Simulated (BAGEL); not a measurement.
# NClO (nitrosyl chloride): HF/6-31G(d) (density fitting with cc-pvqz-jkfit, spherical functions)

What is the vertical ionisation energy of NClO (nitrosyl chloride) at HF/6-31G* (density fitting with cc-pvqz-jkfit, spherical functions)? 

Program for the calculation: BAGEL 1.2.2.

7 further runs of the same task are left out: 3 that didn't finish, 4 set aside as unsound or not needed.

**Measured values to compare with.**

NIST CCCBDB quotes, for the gas: dipole moment 1.9 D.

The results are compared with them further down.

## 1. The structure to begin with

NClO: 3 atoms, total charge 0, spin state singlet. As SMILES, `O=NCl`. Geometry: relaxed at PBE0-D4/def2-TZVP.

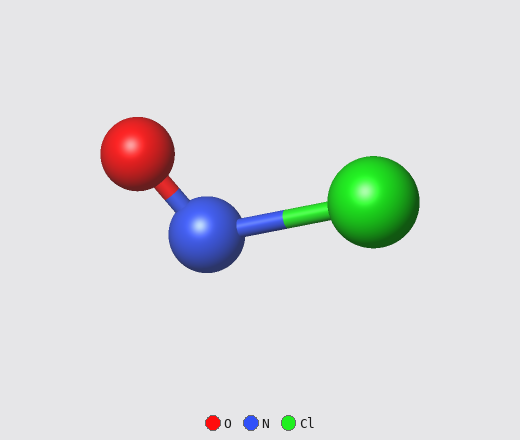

Viewed from a chosen angle; oxygen red, nitrogen blue, chlorine green.

## 2. The energy at HF/6-31G(d) (density fitting with cc-pvqz-jkfit, spherical functions)

Contents of job.json:

```json
{ "bagel" : [

{
  "title" : "molecule",
  "basis" : "6-31gs.json",
  "df_basis" : "cc-pvqz-jkfit",
  "angstrom" : true,
  "geometry" : [
    { "atom" : "O", "xyz" : [       1.000080,      -0.338330,       0.513880 ] },
    { "atom" : "N", "xyz" : [       0.052050,      -0.599550,      -0.035840 ] },
    { "atom" : "Cl", "xyz" : [      -1.052130,       0.937900,      -0.478040 ] }
  ]
},

{ "title" : "hf" },

{ "title" : "print", "file" : "orbitals.molden", "orbitals" : true }

]}
```

The basis set 6-31G* is read from a file made from the Basis Set Exchange's data (not shown).

Started as:

```bash
$ BAGEL_NUM_THREADS=1 BAGEL job.json > job.out
```

The log of the run:

```text
* using 1 threads per process

  ===============================================================
  ===============================================================

  *** Geometry ***

  { "atom" : "O", "xyz" : [      1.889877,     -0.639351,      0.971092 ] },
  { "atom" : "N", "xyz" : [      0.098360,     -1.132985,     -0.067728 ] },
  { "atom" : "Cl", "xyz" : [     -1.988238,      1.772374,     -0.903365 ] },

  Number of auxiliary basis functions:      360

  Since a DF basis is specified, we compute 2- and 3-index integrals:
    o Being stored without compression. Storage requirement is 0.006 GB

  Number of basis functions:       46
  Number of electrons      :       32

    * METHOD: MOLECULE                             0.09

  *** RHF ***

  === Nuclear Repulsion ===
    86.2494624624

      * DIIS with orbital gradients will be used.

  === RHF iteration (6-31gs.json) ===
      0       -588.60099706          0.02077915           0.02
      1       -588.63152185          0.01801477           0.01
      2       -588.67288269          0.00223611           0.02
      3       -588.67485609          0.00102304           0.02
      4       -588.67561792          0.00064394           0.02
      5       -588.67591968          0.00024245           0.02
      6       -588.67597929          0.00005762           0.02
      7       -588.67598091          0.00002588           0.02
      8       -588.67598113          0.00001304           0.02
      9       -588.67598117          0.00000713           0.02
     10       -588.67598119          0.00000210           0.01
     11       -588.67598119          0.00000078           0.01
     12       -588.67598119          0.00000037           0.01
     13       -588.67598119          0.00000010           0.01
     14       -588.67598119          0.00000004           0.01
     15       -588.67598119          0.00000002           0.01
     16       -588.67598119          0.00000001           0.01
    * SCF iteration converged.

    * Permanent dipole moment:
           (   -0.508804,     0.565460,    -0.219143) a.u.

    * METHOD: HF                                   0.32

    * METHOD: PRINT                                0.01

  ===============================================================
```

It took 0.54 s on 1 thread of Arm Neoverse V1, shared host.

## 3. The doublet cation at the same level

job.json: that of step 2 with these lines changed.

```diff
@@ -14,3 +14,3 @@
 
-{ "title" : "hf" },
+{ "title" : "uhf", "charge" : 1, "nopen" : 1 },
```

The basis set 6-31G* is read from a file made from the Basis Set Exchange's data (not shown).

Started as:

```bash
$ BAGEL_NUM_THREADS=1 BAGEL job.json > job.out
```

The log of the run:

```text
* using 1 threads per process

  ===============================================================
  ===============================================================

  *** Geometry ***

  { "atom" : "O", "xyz" : [      1.889877,     -0.639351,      0.971092 ] },
  { "atom" : "N", "xyz" : [      0.098360,     -1.132985,     -0.067728 ] },
  { "atom" : "Cl", "xyz" : [     -1.988238,      1.772374,     -0.903365 ] },

  Number of auxiliary basis functions:      360

  Since a DF basis is specified, we compute 2- and 3-index integrals:
    o Being stored without compression. Storage requirement is 0.006 GB

  Number of basis functions:       46
  Number of electrons      :       32

    * METHOD: MOLECULE                             0.09

  *** Open-shell HF ***

  === Nuclear Repulsion ===
    86.2494624624

      * DIIS with orbital gradients will be used.

  === UHF iteration (6-31gs.json) ===
      0       -588.15930553          0.05220923           0.03
      1       -588.21076546          0.04886802           0.03
      2       -588.21983187          0.04804967           0.03
      3       -588.29265220          0.00309133           0.03
      4       -588.29474162          0.00127480           0.03
      5       -588.29603431          0.00068438           0.03
      6       -588.29663129          0.00053635           0.03
      7       -588.29703242          0.00045297           0.03
      8       -588.29754049          0.00034766           0.03
      9       -588.29821644          0.00022475           0.03
     10       -588.29856263          0.00013024           0.03
     11       -588.29861281          0.00008407           0.03
     12       -588.29874431          0.00011078           0.03
     13       -588.29879350          0.00009579           0.03
     14       -588.29894148          0.00008576           0.03
     15       -588.29915120          0.00009229           0.03
[... 16 lines of this table left out ...]
     32       -588.29928049          0.00000028           0.03
     33       -588.29928049          0.00000015           0.03
     34       -588.29928049          0.00000012           0.03
     35       -588.29928049          0.00000008           0.03
     36       -588.29928049          0.00000004           0.03
     37       -588.29928049          0.00000002           0.03
     38       -588.29928049          0.00000001           0.03
     39       -588.29928049          0.00000001           0.03
    * SCF iteration converged.

    * S^2 (UHF) is 0.9756

    * Permanent dipole moment:
           (   -0.585003,     0.537174,    -0.264112) a.u.

    * METHOD: UHF                                  1.22

    * METHOD: PRINT                                0.01

  ===============================================================
```

Wall time 1.4 s (1 thread of Arm Neoverse V1, shared host).

## 4. Summary of results

Level: HF/6-31G* (density fitting with cc-pvqz-jkfit, spherical functions).

```
                                          quantity          value
                        singlet NClO: total energy  -588.67598 Eh
                       singlet NClO: dipole moment         2.01 D
                         singlet NClO: HOMO energy      -11.68 eV
                         singlet NClO: LUMO energy        1.27 eV
                       singlet NClO: HOMO–LUMO gap       12.94 eV
                      doublet cation: total energy  -588.29928 Eh
                              doublet cation: ⟨S²⟩          0.976
vertical ionisation energy (to the doublet cation)      10.251 eV
```

**Reading.** Removing an electron at fixed nuclei costs 10.25 eV (236 kcal/mol). The negative HOMO energy of the first species, 11.68 eV, lies 1.43 eV above that difference. At HF/6-31G*: The measured dipole moment is 1.90 D (NIST CCCBDB); the computed value is 0.11 D (6 %) too high. ⟨S²⟩ (doublet cation) is 0.98 where a pure doublet has 0.75: the reference is spin-contaminated.
